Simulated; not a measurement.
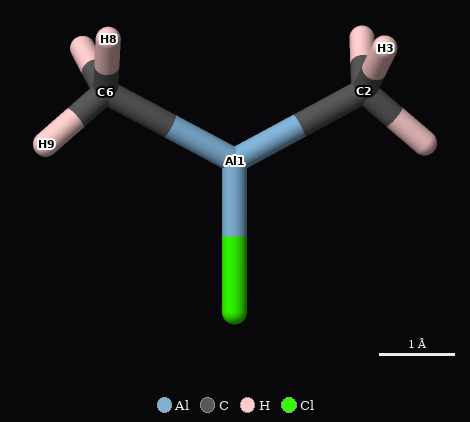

The structure as given in the input (stick view, seen at a tilt; atoms are numbered from 1 in the order of the input). Sticks mark near contacts. Bond lengths as drawn: Al–C 1.99 Å, Al–Cl 2.04 Å and C–H 1.09 to 1.10 Å.

Run report: C₂H₆AlCl, geometry relaxation

System: C₂H₆AlCl.
Method: RKS PBE-D4/def2-SVP.

The geometry: GFN2-xTB start. Figures and captions count atoms from 1; the log counts them from 0 in places.

The program's output:
```
Functional definition: PBE
  name "PBE"
  cite "Perdew, Burke & Ernzerhof, Phys. Rev. Lett. 77, 3865 (1996) doi:10.1103/PhysRevLett.77.3865"
  parent pbe
  parameter kappa = 0.804
  parameter beta = 0.06672455060314922
  exchange = pbe_x(kappa = kappa, mu = beta*pi^2/3)
  correlation = pbe_c(beta = beta)
these checks for a lower state are left out or cut short: starts
1052 factors; their error is unknown
mean field evaluation 1: about -21259.1845 eV, gradient 7.7e1 eV
mean field evaluation 2: about -21238.7430 eV, gradient 1.1e2 eV
mean field evaluation 4: about -21273.9569 eV, gradient 6.4e0 eV
mean field evaluation 8: about -21274.0706 eV, gradient 3.8e-2 eV
mean field evaluation 16: about -21274.0223 eV, gradient 1.4e-5 eV
mean field -21274.02227297 eV, -781.8058984813 hartree, gradient 1.4e-5 eV, S^2 0.000000; 0 other end points of the search recorded, 0 dependent functions left out
the calculation of the forces begins
reference -21274.02231052 eV, -781.8058998615 hartree; 24, 24 occupied and 70, 70 virtual orbitals, 1052 factors
relax step   1: F+E_penalty+E_count = -21274.19904887 eV  Δ(F+E_penalty+E_count) = +0.000e0 eV  max|allowed force component| = 1.890e0 eV/Å  Δτ_max = 0.0000 Å  (24 SCF iters, accepted)
these checks for a lower state are left out or cut short: starts, cluster_reference, orbital_swaps, neighbouring_geometries, increment
1052 factors; their error is unknown
mean field -21274.14593373 eV, -781.8104429305 hartree, gradient 1.9e-5 eV, S^2 0.000000; 0 other end points of the search recorded, 0 dependent functions left out
the calculation of the forces begins
reference -21274.14597126 eV, -781.8104443099 hartree; 24, 24 occupied and 70, 70 virtual orbitals, 1052 factors
relax step   2: F+E_penalty+E_count = -21274.32155400 eV  Δ(F+E_penalty+E_count) = -1.225e-1 eV  max|allowed force component| = 3.173e-1 eV/Å  Δτ_max = 0.0797 Å  (26 SCF iters, accepted)
these checks for a lower state are left out or cut short: starts, cluster_reference, orbital_swaps, neighbouring_geometries, increment
1052 factors; their error is unknown
mean field -21274.15001350 eV, -781.8105928593 hartree, gradient 2.0e-5 eV, S^2 0.000000; 0 other end points of the search recorded, 0 dependent functions left out
the calculation of the forces begins
reference -21274.15005098 eV, -781.8105942368 hartree; 24, 24 occupied and 70, 70 virtual orbitals, 1052 factors
relax step   3: F+E_penalty+E_count = -21274.32644442 eV  Δ(F+E_penalty+E_count) = -4.890e-3 eV  max|allowed force component| = 5.327e-2 eV/Å  Δτ_max = 0.0140 Å  (27 SCF iters, accepted)
these checks for a lower state are left out or cut short: starts, cluster_reference, orbital_swaps, neighbouring_geometries, increment
1052 factors; their error is unknown
mean field evaluation 32: about -21274.1955 eV, gradient 2.8e-1 eV
mean field -21274.15016411 eV, -781.8105983943 hartree, gradient 1.5e-5 eV, S^2 0.000000; 0 other end points of the search recorded, 0 dependent functions left out
the calculation of the forces begins
reference -21274.15020158 eV, -781.8105997711 hartree; 24, 24 occupied and 70, 70 virtual orbitals, 1052 factors
relax step   4: F+E_penalty+E_count = -21274.32665623 eV  Δ(F+E_penalty+E_count) = -2.118e-4 eV  max|allowed force component| = 9.704e-3 eV/Å  Δτ_max = 0.0060 Å  (21 SCF iters, accepted)
```

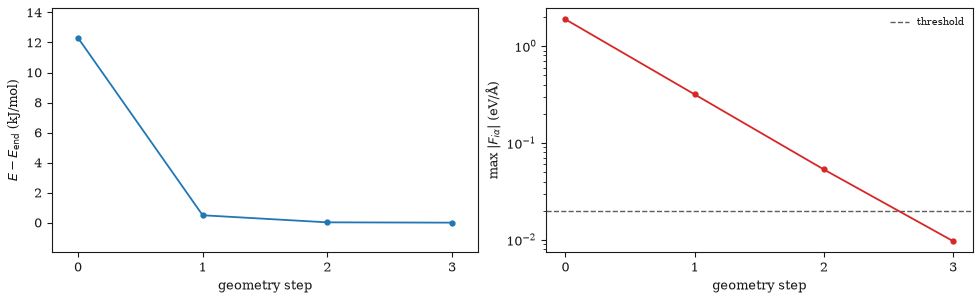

Progress of the relaxation, step by step (the first geometry is step 0 here and step 1 in the log).

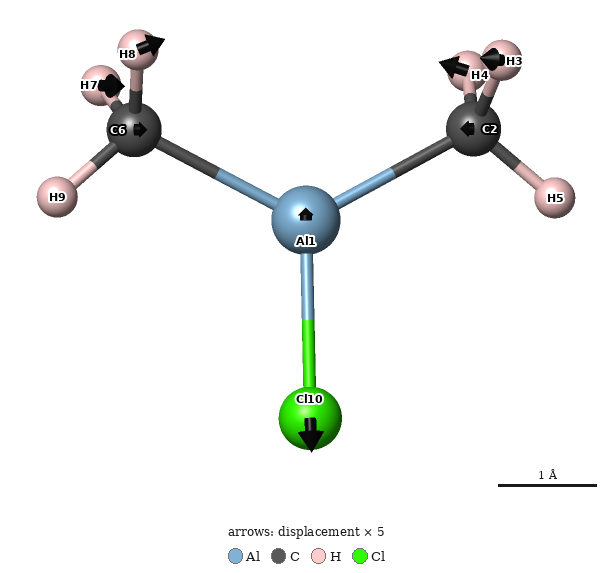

The starting structure with the displacements as black arrows, magnified 5 times (ball-and-stick view, seen at a tilt). The two geometries are laid on each other by the best rigid fit. The energy falls by 12.3 kJ/mol in 3 geometry steps. Largest force component: 1.9 eV/Å at the start, 0.0097 eV/Å at the end. The largest move after the best rigid fit is that of Cl10, 0.071 Å. By element the largest moves are Cl 0.071 Å, H 0.063 Å, C 0.028 Å, Al 0.026 Å. Among the contacts that change: Al1–Cl10 2.038 → 2.135 Å, Al1–C2 1.994 → 1.958 Å, C2–H3 1.094 → 1.112 Å, C6–H9 1.095 → 1.108 Å. (Atoms are counted from 1 in the order of the input.)

```
these checks for a lower state are left out or cut short: starts
1052 factors; their error is unknown
mean field -21274.15016411 eV, -781.8105983943 hartree, gradient 1.7e-5 eV, S^2 0.000000; 0 other end points of the search recorded, 0 dependent functions left out
the calculation of the forces begins
reference -21274.15020158 eV, -781.8105997711 hartree; 24, 24 occupied and 70, 70 virtual orbitals, 1052 factors
Total energy: -21274.32669370 eV, -781.8170857369 hartree
Atom 0 at    -0.320995    -0.548957    -0.001108 Å, force    -0.001451    -0.002076     0.000351 eV/Å
Atom 1 at     1.634524    -0.639120    -0.001824 Å, force    -0.009457    -0.002269    -0.003431 eV/Å
Atom 2 at     2.046122    -0.188134     0.927157 Å, force     0.002822    -0.000685    -0.001334 eV/Å
Atom 3 at     2.058061    -0.056379    -0.848056 Å, force     0.002304    -0.000226     0.003785 eV/Å
Atom 4 at     2.013798    -1.677834    -0.073600 Å, force     0.005676     0.002140     0.000618 eV/Å
Atom 5 at    -1.357700     1.111603     0.005474 Å, force     0.002431    -0.009704     0.005003 eV/Å
Atom 6 at    -1.195662     1.674739    -0.939313 Å, force    -0.001492     0.001987     0.000633 eV/Å
Atom 7 at    -1.032286     1.781362     0.830294 Å, force    -0.001580     0.001968    -0.004379 eV/Å
Atom 8 at    -2.446312     0.933919     0.112018 Å, force    -0.000919     0.006264    -0.000905 eV/Å
Atom 9 at    -1.399560    -2.391199    -0.011031 Å, force     0.001667     0.002601    -0.000341 eV/Å
Dipole moment:     0.211315     0.361052     0.001265 e Å
Checks for a lower state left out: starts
```

Trajectory as extended XYZ (Å, eV, eV/Å), 4 frames, from step=1 to step=4:
```
10
Properties=species:S:1:pos:R:3:forces:R:3 step=1 energy=-21274.19905
Al   -0.3340   -0.5711   -0.0032    1.1120   1.8898   0.0074
C     1.6582   -0.6534   -0.0012   -0.8463  -0.1342  -0.0172
H     2.0888   -0.2153    0.9037    0.1335   0.2696   0.5269
H     2.0980   -0.1038   -0.8378    0.1421   0.3382  -0.4870
H     2.0246   -1.6833   -0.0633    0.1022  -0.4774  -0.0273
C    -1.3810    1.1256    0.0033    0.2819  -0.8163   0.0320
H    -1.2434    1.7015   -0.9158    0.1528   0.2452  -0.5464
H    -1.0910    1.7911    0.8206    0.2429   0.3024   0.4772
H    -2.4554    0.9381    0.1043   -0.4553  -0.1394   0.0416
Cl   -1.3648   -2.3293   -0.0106   -0.8657  -1.4779  -0.0070
10
Properties=species:S:1:pos:R:3:forces:R:3 step=2 energy=-21274.32155
Al   -0.3250   -0.5559   -0.0023    0.1083   0.1842   0.0015
C     1.6452   -0.6393   -0.0018   -0.3078  -0.0915  -0.0118
H     2.0593   -0.1878    0.9201    0.0353   0.0686   0.1252
H     2.0694   -0.0694   -0.8503    0.0361   0.0858  -0.1115
H     2.0179   -1.6780   -0.0670    0.0380  -0.0907  -0.0043
C    -1.3628    1.1209    0.0048    0.0654  -0.3173   0.0172
H    -1.2037    1.6878   -0.9323    0.0392   0.0635  -0.1305
H    -1.0477    1.7838    0.8327    0.0618   0.0775   0.1089
H    -2.4481    0.9363    0.1071   -0.0943  -0.0095   0.0059
Cl   -1.4045   -2.3984   -0.0110    0.0179   0.0294  -0.0006
10
Properties=species:S:1:pos:R:3:forces:R:3 step=3 energy=-21274.32644
Al   -0.3193   -0.5461   -0.0015   -0.0050  -0.0077   0.0004
C     1.6377   -0.6405   -0.0020   -0.0533  -0.0099  -0.0065
H     2.0479   -0.1871    0.9259    0.0167   0.0070   0.0024
H     2.0589   -0.0614   -0.8513    0.0175   0.0075   0.0019
H     2.0151   -1.6804   -0.0706    0.0000   0.0101   0.0013
C    -1.3604    1.1137    0.0054    0.0164  -0.0523   0.0091
H    -1.1963    1.6774   -0.9381   -0.0011   0.0173  -0.0035
H    -1.0365    1.7793    0.8336   -0.0023   0.0199  -0.0026
H    -2.4491    0.9335    0.1096    0.0092   0.0055  -0.0020
Cl   -1.3982   -2.3885   -0.0109    0.0018   0.0025  -0.0005
10
Properties=species:S:1:pos:R:3:forces:R:3 step=4 energy=-21274.32666
Al   -0.3210   -0.5490   -0.0011   -0.0015  -0.0021   0.0004
C     1.6345   -0.6391   -0.0018   -0.0095  -0.0023  -0.0034
H     2.0461   -0.1881    0.9272    0.0028  -0.0007  -0.0013
H     2.0581   -0.0564   -0.8481    0.0023  -0.0002   0.0038
H     2.0138   -1.6778   -0.0736    0.0057   0.0021   0.0006
C    -1.3577    1.1116    0.0055    0.0024  -0.0097   0.0050
H    -1.1957    1.6747   -0.9393   -0.0015   0.0020   0.0006
H    -1.0323    1.7814    0.8303   -0.0016   0.0020  -0.0044
H    -2.4463    0.9339    0.1120   -0.0009   0.0063  -0.0009
Cl   -1.3996   -2.3912   -0.0110    0.0017   0.0026  -0.0003
```

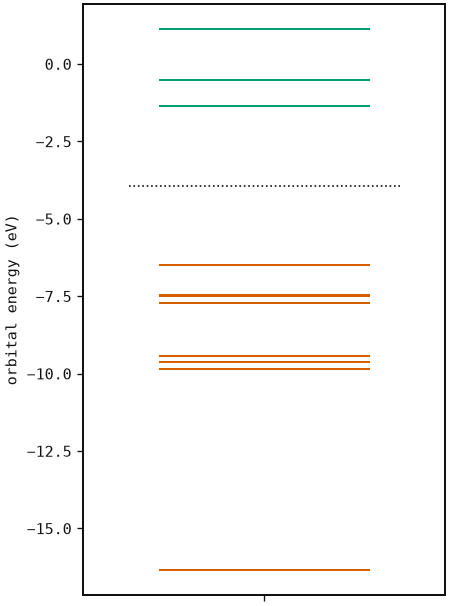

Orbital energies near the frontier; the dotted line parts filled from empty levels, and levels within 0.02 eV of each other stand side by side. Highest filled −6.51 eV, lowest empty −1.35 eV, 5.16 eV apart.

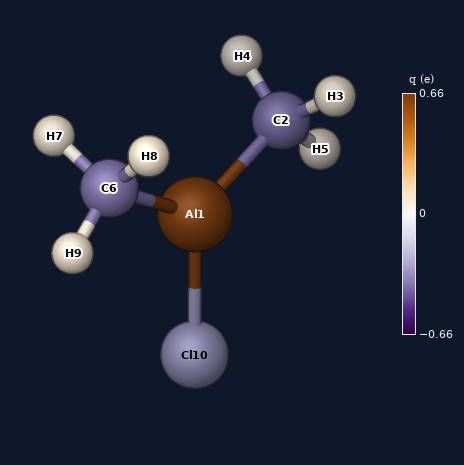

Mulliken charges, as the colour of each atom (ball-and-stick view, seen at a tilt; atoms are numbered from 1 in the order of the input; Mulliken charges depend strongly on the basis). By element: Al +0.63, C −0.38, H +0.06 to +0.07 and Cl −0.28 e.

This output came from the following input.

Input:
```yaml
crystal:
  periodic: [false, false, false]
  atoms:
    - {symbol: Al, position_ang: [-0.333990, -0.571060, -0.003240]}
    - {symbol: C, position_ang: [1.658230, -0.653420, -0.001160]}
    - {symbol: H, position_ang: [2.088760, -0.215280, 0.903730]}
    - {symbol: H, position_ang: [2.098030, -0.103840, -0.837810]}
    - {symbol: H, position_ang: [2.024550, -1.683280, -0.063330]}
    - {symbol: C, position_ang: [-1.381040, 1.125560, 0.003330]}
    - {symbol: H, position_ang: [-1.243380, 1.701470, -0.915810]}
    - {symbol: H, position_ang: [-1.091020, 1.791050, 0.820570]}
    - {symbol: H, position_ang: [-2.455350, 0.938120, 0.104340]}
    - {symbol: Cl, position_ang: [-1.364800, -2.329320, -0.010610]}
basis:
  gaussian: {orbitals: def2-SVP}
hamiltonian: {xc: pbe, dispersion: d4}
scf: {omitted_lower_state_checks: [starts]}
output: {orbitals: {seedname: orbitals}}
relax: {f_tol: 0.02, max_steps: 100}
```

Launch command:
```bash
dft run in.yaml --threads 4 --pin off --events-out ev --progress --plain --max-ram 3916MiB
```

Results in brief:

| quantity | value |
| --- | --- |
| outcome | converged |
| total energy | −21274.3267 eV |
| mean-field energy | −21274.1502 eV |
| dispersion energy | −0.1765 eV |
| SCF solution under orbital rotations | stable |
| HOMO | −6.51 eV |
| LUMO | −1.35 eV |
| largest force (length of the vector) at the end | 0.011 eV/Å |
| dipole moment | 2.01 D |
| hardware | 4 threads of Arm Neoverse V1, 95 GiB of memory available, shared host |
| wall time | 4.2 s (CPU time 15 s) |
| peak memory | 0.13 GiB |
